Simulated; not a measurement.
## Atomic calculation for Mo⁴⁺

Mo⁴⁺ (Z = 42, 38 electrons) in the configuration [Kr] 4d2 (high spin). Computed at this level: scalar-relativistic Kohn-Sham, exchange-only B88, spin-polarised, spherical densities, finite nucleus (the in-house radial solver).

Input file:
```
Z 42
configuration [Kr] 4d2
relativity scalar-relativistic
functional b88,
spin polarised
nucleus finite rms 4.4091 fm
c 137.035999084
```

Energies in input and log are in hartree, lengths in bohr (the nuclear radius in fm).

Output:
```
1s      1   1.0000        -730.32969370
2s      1   1.0000        -104.66419676
2p      1   3.0000         -93.76547341
3s      1   1.0000         -19.24684895
3p      1   3.0000         -15.67688379
3d      1   5.0000          -9.86823326
4s      1   1.0000          -4.07009669
4p      1   3.0000          -3.09473220
4d      1   2.0000          -1.69278674
1s      2   1.0000        -730.33007339
2s      2   1.0000        -104.65317411
2p      2   3.0000         -93.75729291
3s      2   1.0000         -19.24065513
3p      2   3.0000         -15.66987934
3d      2   5.0000          -9.85749383
4s      2   1.0000          -4.00377275
4p      2   3.0000          -3.02205771
4d      2   0.0000          -1.61284718
Etot -4043.949288085195
Ekin 4171.599680951556
Encl -9681.856583212957
Eh 1586.9366271155563
Exc -120.62901293935076
err 6.68015602963047e-09
it 18
```

Orbitals:

```csv
orbital,occupation,energy (eV),⟨r⟩ (bohr),outer maximum (bohr)
1s down,1,−19873.3,0.03517,0.0229
1s up,1,−19873.3,0.03517,0.0229
2s up,1,−2848.1,0.1537,0.130
2s down,1,−2847.8,0.1537,0.130
2p up,3,−2551.5,0.1339,0.104
2p down,3,−2551.3,0.1339,0.104
3s up,1,−523.733,0.4289,0.384
3s down,1,−523.565,0.4289,0.384
3p up,3,−426.590,0.4306,0.377
3p down,3,−426.399,0.4305,0.377
3d up,5,−268.528,0.4150,0.322
3d down,5,−268.236,0.4149,0.322
4s up,1,−110.753,1.090,0.984
4s down,1,−108.948,1.085,0.980
4p up,3,−84.212,1.197,1.06
4p down,3,−82.234,1.191,1.06
4d up,2,−46.063,1.526,1.28
4d down,0,−43.888,1.528,1.27
```

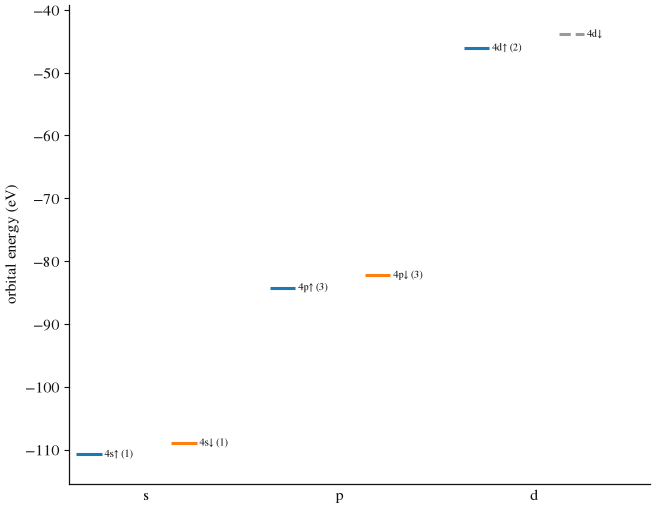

Fig. 1: The outer levels are drawn by angular momentum (occupations in brackets, up spins at the left of each column and down spins at the right, empty levels dashed). The highest occupied level is 4d up at −46.1 eV. From the top down the occupied levels run 4d up (−46.1 eV), 4p down (−82.2 eV), 4p up (−84.2 eV), 4s down (−108.9 eV), 4s up (−110.8 eV). The lowest empty level drawn is 4d down at −43.9 eV. The largest exchange splitting (down less up) among the shells drawn in both spins is that of 4d, 2.18 eV. The semi-empirical ionisation energy (NIST) is 54.4 eV; minus the highest level, 46.1 eV, lies 15 % below it, as is usual for a semilocal functional, whose potential decays too fast.

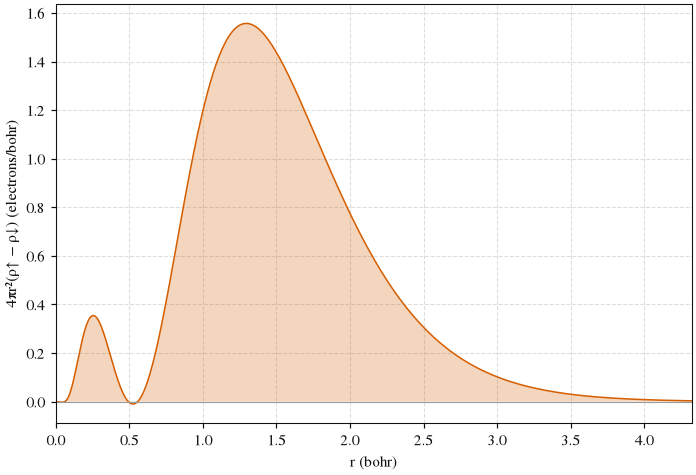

Fig. 2: The radial spin density. The curve integrates to 2 unpaired electrons, held by 4d (+2). Its largest value, 1.56 electrons/bohr, lies near r = 1.3 bohr. Regions of the opposite sign are negligible.

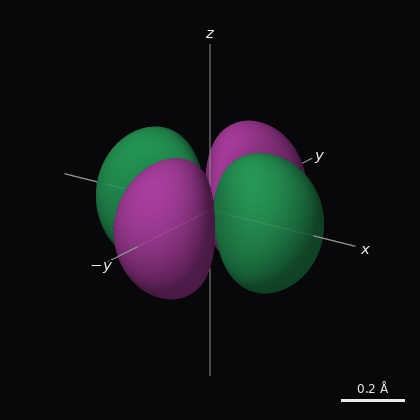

Fig. 3: One occupied orbital of up spin is shown. The surface of constant |ψ| that holds about 90 % of the electron is drawn, green where ψ is positive and pink where it is negative. The radial function comes from the spherical calculation and is multiplied by a real spherical harmonic; the overall sign is chosen so that the largest lobe of P(r) is positive; at the scalar-relativistic level it is the large component. It is 3d(x²−y²) of up spin. It has two nodal planes at 45° to x and y and no radial node. The maximum of P² lies at 0.322 bohr, ⟨r⟩ = 0.415 bohr, 90 % of the charge lies within 0.664 bohr, and the eigenvalue is −268.5 eV, with 5 electrons in the shell for this spin.

Results in brief:

```tsv
quantity	value
outcome	converged
total energy	−4043.9493 hartree
kinetic energy	4171.5997 hartree
electron–nucleus energy	−9681.8566 hartree
Hartree energy	1586.9366 hartree
exchange–correlation energy	−120.629013 hartree
radius at density 0.001 e/bohr³	3.04 bohr
SCF iterations	18
hardware	1 CPU thread, shared host
```

Cost: the run behind this took 0.2 s of wall time on one thread (processor not recorded).
